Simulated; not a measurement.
# SiNH (singlet): correlated methods under varied settings at distance Si1–N2 = 1.872 Å

What do other methods and options give for SiNH (singlet) at this geometry, and how long do they take?

Method: the settings change from run to run; program: unnamed code, Gaussian basis.

19 further runs of the same task are left out: 18 that didn't finish, 1 set aside as unsound or not needed.

### Step 1. The geometry

The geometry derives from a PBE0/def2-TZVP stationary point (not a proven minimum). One bond is set to the value named and the two fragments are kept rigid.

3 atoms, charge 0, spin multiplicity 1.

Atoms are counted from 1 here; the program's logs count them from 0.

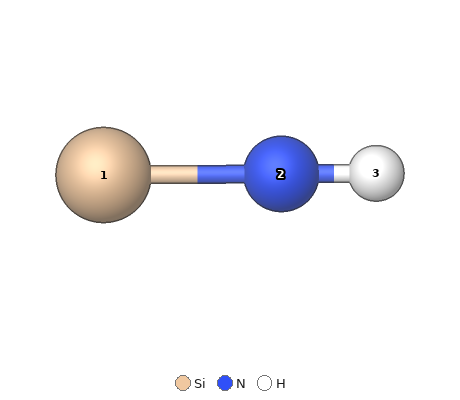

The geometry (silicon light orange, nitrogen blue, hydrogen white); atoms are numbered from 1 in the order of the file.

### Step 2. MP2 on RHF/def2-SVPD

The input, in.yaml:

```yaml
crystal:
  periodic: [false, false, false]
  atoms:
    - {symbol: Si, position_ang: [0.000000, 0.000000, 1.581205]}
    - {symbol: N, position_ang: [0.000000, 0.000000, -0.290795]}
    - {symbol: H, position_ang: [0.000000, 0.000000, -1.290411]}
basis:
  gaussian: {orbitals: def2-SVPD, fitting: {mean_field: def2-universal-jkfit}}
magnetization: {spin_polarized: false}
correlation: {method: mp2, electrons: outside_noble_gas}
```

Launch:

```bash
> dft run in.yaml --threads 1 --pin off --events-out ev --progress --plain --max-ram 2393MiB
```

The program printed:

```text
Functional definition: HF
  name "HF"
  cite "Fock, Z. Phys. 61, 126 (1930) doi:10.1007/BF01340294"
  parent pbe
  exchange = exact_x
  correlation = 0
223 factors; integrals over basis functions are off by at most 2.3e-1 eV
mean field evaluation 1: about -9347.5084 eV, gradient 4.5e1 eV
mean field evaluation 2: about -9338.1765 eV, gradient 7.4e1 eV
mean field evaluation 4: about -9353.2522 eV, gradient 1.0e0 eV
mean field evaluation 8: about -9353.2596 eV, gradient 2.7e-6 eV
mean field -9353.25964009 eV, -343.7259519062 hartree, gradient 2.7e-6 eV, S^2 0.000000; 0 other end points of the search recorded, 0 dependent functions left out; unrestricted orbitals would lower it
6 core orbitals not correlated: weight in the atoms' cores, before any rotation towards them, 1.000 or more for the frozen orbitals, at most 0.000 for the correlated occupied ones
reference -9353.25964009 eV, -343.7259519062 hartree; 5, 5 occupied and 41, 41 virtual orbitals, 223 factors
second order -8.21819617 eV of doubles, -0.00000000 eV of singles
Total energy: -9361.47783626 eV, -344.0279650449 hartree
```

Wall time 1.4 s (1 thread of AMD EPYC, shared host).

### Step 3. CCSD(T) on RHF/def2-mTZVP

The input, in.yaml:

```yaml
crystal:
  periodic: [false, false, false]
  atoms:
    - {symbol: Si, position_ang: [0.000000, 0.000000, 1.581205]}
    - {symbol: N, position_ang: [0.000000, 0.000000, -0.290795]}
    - {symbol: H, position_ang: [0.000000, 0.000000, -1.290411]}
basis:
  gaussian: {orbitals: def2-mTZVP}
magnetization: {spin_polarized: false}
hamiltonian: {pseudopotentials: {relativity: scalar}}
correlation: {method: ccsd_t, electrons: outside_noble_gas}
accuracy: high
```

The command is unchanged.

The program printed:

```text
Functional definition: HF
  name "HF"
  cite "Fock, Z. Phys. 61, 126 (1930) doi:10.1007/BF01340294"
  parent pbe
  exchange = exact_x
  correlation = 0
686 factors; integrals over basis functions are off by at most 5.0e-9 eV
mean field evaluation 1: about -9366.2583 eV, gradient 4.9e1 eV
mean field evaluation 2: about -9366.2599 eV, gradient 4.9e1 eV
mean field evaluation 4: about -9372.6345 eV, gradient 5.3e0 eV
mean field evaluation 8: about -9372.7635 eV, gradient 7.5e-4 eV
mean field evaluation 16: about -9372.6318 eV, gradient 5.3e0 eV
mean field evaluation 32: about -9367.2019 eV, gradient 7.2e0 eV
mean field evaluation 64: about -9364.6004 eV, gradient 1.8e-1 eV
mean field -9372.76354700 eV, -344.4427072649 hartree, gradient 2.7e-8 eV, S^2 0.000000; 0 other end points of the search recorded, 0 dependent functions left out; unrestricted orbitals would lower it
6 core orbitals not correlated: weight in the atoms' cores, before any rotation towards them, 1.000 or more for the frozen orbitals, at most 0.000 for the correlated occupied ones
reference -9372.76354700 eV, -344.4427072649 hartree; 5, 5 occupied and 33, 33 virtual orbitals, 686 factors
second order -7.97640678 eV of doubles, -0.00000000 eV of singles
cycle   1  -7.19468657 eV  change    7.8e-1 eV  update   2.0e-1
cycle   2  -7.75282897 eV  change   -5.6e-1 eV  update   1.1e-1
cycle   3  -7.93076599 eV  change   -1.8e-1 eV  update   4.1e-2
cycle   4  -7.92448191 eV  change    6.3e-3 eV  update   1.5e-2
cycle   5  -7.93788879 eV  change   -1.3e-2 eV  update   5.3e-3
cycle   6  -7.93658468 eV  change    1.3e-3 eV  update   1.3e-3
cycle   7  -7.93604526 eV  change    5.4e-4 eV  update   3.2e-4
cycle   8  -7.93623350 eV  change   -1.9e-4 eV  update   1.0e-4
cycle   9  -7.93615212 eV  change    8.1e-5 eV  update   5.1e-5
cycle  10  -7.93607212 eV  change    8.0e-5 eV  update   1.5e-5
cycle  11  -7.93607090 eV  change    1.2e-6 eV  update   3.3e-6
cycle  12  -7.93607213 eV  change   -1.2e-6 eV  update   1.1e-6
cycle  13  -7.93607080 eV  change    1.3e-6 eV  update   4.0e-7
cycle  14  -7.93607130 eV  change   -5.1e-7 eV  update   1.3e-7
cycle  15  -7.93607132 eV  change   -1.9e-8 eV  update   6.0e-8
cycle  16  -7.93606996 eV  change    1.4e-6 eV  update   2.3e-7
cycle  17  -7.93607029 eV  change   -3.2e-7 eV  update   1.1e-7
cycle  18  -7.93606996 eV  change    3.3e-7 eV  update   6.0e-8
cycle  19  -7.93606992 eV  change    4.5e-8 eV  update   1.2e-8
cycle  20  -7.93606992 eV  change   -6.1e-9 eV  update   5.3e-9
cycle  21  -7.93606992 eV  change   -2.4e-9 eV  update   3.6e-9
cycle  22  -7.93606992 eV  change   8.9e-10 eV  update   1.5e-9
cycle  23  -7.93606992 eV  change  -6.9e-10 eV  update  7.6e-10
perturbative correction -0.58103353 eV, -0.0213525885 hartree
Total energy: -9381.28065046 eV, -344.7557050438 hartree
Relativity: scalar
```

Wall time 4.7 s (1 thread of AMD EPYC, shared host).

From the report: correlation -8.5171 eV; T1 0.042; largest double amplitude 0.12.

### Step 4. BCCD on RHF/6-31G

in.yaml, as its differences from that of step 3:

```diff
@@ -7,6 +7,6 @@
 basis:
-  gaussian: {orbitals: def2-mTZVP}
+  gaussian: {orbitals: 6-31G}
 magnetization: {spin_polarized: false}
 hamiltonian: {pseudopotentials: {relativity: scalar}}
-correlation: {method: ccsd_t, electrons: outside_noble_gas}
-accuracy: high
+correlation: {method: bccd, electrons: all}
+output: {forces: true}
```

The command is unchanged.

The program printed:

```text
Functional definition: HF
  name "HF"
  cite "Fock, Z. Phys. 61, 126 (1930) doi:10.1007/BF01340294"
  parent pbe
  exchange = exact_x
  correlation = 0
307 factors; integrals over basis functions are off by at most 2.8e-4 eV
mean field evaluation 1: about -9365.3730 eV, gradient 4.4e1 eV
mean field evaluation 2: about -9365.3747 eV, gradient 4.4e1 eV
mean field evaluation 4: about -9370.9204 eV, gradient 3.5e0 eV
mean field evaluation 8: about -9370.9832 eV, gradient 1.0e-4 eV
mean field evaluation 16: about -9370.9794 eV, gradient 1.5e-1 eV
mean field evaluation 32: about -9363.9827 eV, gradient 8.1e-4 eV
mean field -9370.98316130 eV, -344.3772792972 hartree, gradient 2.6e-6 eV, S^2 0.000000; 0 other end points of the search recorded, 0 dependent functions left out; unrestricted orbitals would lower it
reference -9370.98316130 eV, -344.3772792972 hartree; 11, 11 occupied and 13, 13 virtual orbitals, 307 factors
second order -6.02016275 eV of doubles, -0.00000000 eV of singles
cycle   1  -4.68854262 eV  change     1.3e0 eV  update   2.3e-1
cycle   2  -5.45319724 eV  change   -7.6e-1 eV  update   2.0e-1
cycle   3  -5.63292575 eV  change   -1.8e-1 eV  update   4.4e-2
cycle   4  -5.65941967 eV  change   -2.6e-2 eV  update   2.2e-2
cycle   5  -5.68455723 eV  change   -2.5e-2 eV  update   7.8e-3
cycle   6  -5.68716707 eV  change   -2.6e-3 eV  update   2.1e-3
cycle   7  -5.68570305 eV  change    1.5e-3 eV  update   4.2e-4
cycle   8  -5.68581375 eV  change   -1.1e-4 eV  update   1.6e-4
cycle   9  -5.68603499 eV  change   -2.2e-4 eV  update   5.1e-5
cycle  10  -5.68601608 eV  change    1.9e-5 eV  update   1.5e-5
cycle  11  -5.68602457 eV  change   -8.5e-6 eV  update   3.2e-6
cycle  12  -5.68602772 eV  change   -3.2e-6 eV  update   1.1e-6
WARN: the results are in doubt because among natural orbitals full CI differs from the method by -0.283 eV
the calculation of the forces begins
Total energy: -9376.66918902 eV, -344.5862369620 hartree
Relativity: scalar
Atom 0 at     0.000000     0.000000     1.581205 Å, force    -0.000000    -0.000000    -6.465767 eV/Å
Atom 1 at     0.000000     0.000000    -0.290795 Å, force    -0.000000     0.000000     7.302602 eV/Å
Atom 2 at     0.000000     0.000000    -1.290411 Å, force     0.000000     0.000000    -0.836835 eV/Å
Dipole moment:    -0.000000     0.000000     0.012144 e Å
In doubt: among natural orbitals full CI differs from the method by -0.283 eV
```

Wall time 3.5 s (1 thread of AMD EPYC, shared host).

From the report: correlation -5.6860 eV; largest double amplitude 0.15. Mind the lines of doubt at the end of the log.

### Step 5. CCSD on UHF/aug-cc-pVDZ

The input, in.yaml:

```yaml
crystal:
  periodic: [false, false, false]
  atoms:
    - {symbol: Si, position_ang: [0.000000, 0.000000, 1.581205]}
    - {symbol: N, position_ang: [0.000000, 0.000000, -0.290795]}
    - {symbol: H, position_ang: [0.000000, 0.000000, -1.290411]}
basis:
  gaussian: {orbitals: aug-cc-pVDZ}
magnetization: {spin_polarized: true, initial_magnetization: 0}
correlation: {method: ccsd, electrons: valence}
scf: {lower_state_search: off}
```

The command is unchanged.

The program printed:

```text
Functional definition: HF
  name "HF"
  cite "Fock, Z. Phys. 61, 126 (1930) doi:10.1007/BF01340294"
  parent pbe
  exchange = exact_x
  correlation = 0
these checks for a lower state are left out or cut short: stability, starts, cluster_reference, orbital_swaps, neighbouring_geometries, increment
593 factors; integrals over basis functions are off by at most 1.4e-3 eV
mean field evaluation 1: about -9350.1774 eV, gradient 3.5e1 eV
mean field evaluation 2: about -9350.1885 eV, gradient 3.5e1 eV
mean field evaluation 4: about -9356.9693 eV, gradient 3.9e0 eV
mean field evaluation 8: about -9357.1211 eV, gradient 2.0e-1 eV
mean field -9357.12180001 eV, -343.8678836653 hartree, gradient 1.8e-6 eV, S^2 0.000000; 0 other end points of the search recorded, 0 dependent functions left out
6 core orbitals not correlated: weight in the atoms' cores, before any rotation towards them, 1.000 or more for the frozen orbitals, at most 0.000 for the correlated occupied ones
reference -9357.12180001 eV, -343.8678836653 hartree; 5, 5 occupied and 48, 48 virtual orbitals, 593 factors
second order -8.26785291 eV of doubles, -0.00000000 eV of singles
cycle   1  -7.59892588 eV  change    6.7e-1 eV  update   2.0e-1
cycle   2  -8.11363597 eV  change   -5.1e-1 eV  update   1.1e-1
cycle   3  -8.28032609 eV  change   -1.7e-1 eV  update   4.1e-2
cycle   4  -8.29084235 eV  change   -1.1e-2 eV  update   1.6e-2
cycle   5  -8.29749623 eV  change   -6.7e-3 eV  update   5.5e-3
cycle   6  -8.29606768 eV  change    1.4e-3 eV  update   1.6e-3
cycle   7  -8.29516535 eV  change    9.0e-4 eV  update   5.7e-4
cycle   8  -8.29535624 eV  change   -1.9e-4 eV  update   1.7e-4
cycle   9  -8.29534469 eV  change    1.2e-5 eV  update   7.1e-5
cycle  10  -8.29526925 eV  change    7.5e-5 eV  update   2.5e-5
cycle  11  -8.29525997 eV  change    9.3e-6 eV  update   6.0e-6
Total energy: -9365.41705998 eV, -344.1727288466 hartree
Checks for a lower state left out: stability, starts, cluster_reference, orbital_swaps, neighbouring_geometries, increment
```

It took 4.1 s on 1 thread of AMD EPYC, shared host.

From the report: ⟨S²⟩ of the determinant 0.000 (pure singlet: 0.00); correlation -8.2953 eV; T1 0.040; largest double amplitude 0.09.

### Step 6. HF/6-31G

The input, in.yaml:

```yaml
crystal:
  periodic: [false, false, false]
  atoms:
    - {symbol: Si, position_ang: [0.000000, 0.000000, 1.581205]}
    - {symbol: N, position_ang: [0.000000, 0.000000, -0.290795]}
    - {symbol: H, position_ang: [0.000000, 0.000000, -1.290411]}
basis:
  gaussian: {orbitals: 6-31G}
magnetization: {spin_polarized: false}
hamiltonian: {xc: hf}
accuracy: high
output: {forces: true, orbitals: {seedname: orbitals}}
```

Same command.

The program printed:

```text
Functional definition: HF
  name "HF"
  cite "Fock, Z. Phys. 61, 126 (1930) doi:10.1007/BF01340294"
  parent pbe
  exchange = exact_x
  correlation = 0
516 factors; integrals over basis functions are off by at most 3.6e-9 eV
mean field evaluation 1: about -9349.8115 eV, gradient 4.4e1 eV
mean field evaluation 2: about -9349.8133 eV, gradient 4.4e1 eV
mean field evaluation 4: about -9355.3457 eV, gradient 3.5e0 eV
mean field evaluation 8: about -9355.4084 eV, gradient 1.0e-4 eV
mean field -9355.40835943 eV, -343.8049158854 hartree, gradient 1.7e-8 eV, S^2 0.000000; 0 other end points of the search recorded, 0 dependent functions left out
the calculation of the forces begins
reference -9355.40835943 eV, -343.8049158854 hartree; 11, 11 occupied and 13, 13 virtual orbitals, 516 factors
Total energy: -9355.40835943 eV, -343.8049158854 hartree
Atom 0 at     0.000000     0.000000     1.581205 Å, force    -0.000000     0.000000    -8.975562 eV/Å
Atom 1 at     0.000000     0.000000    -0.290795 Å, force    -0.000000     0.000000     8.700826 eV/Å
Atom 2 at     0.000000     0.000000    -1.290411 Å, force    -0.000000    -0.000000     0.274736 eV/Å
Dipole moment:     0.000000    -0.000000     0.325517 e Å
```

Run time: 1.8 s. Hardware: 1 thread of AMD EPYC, shared host.

(Part 1 of 2 ends here.)
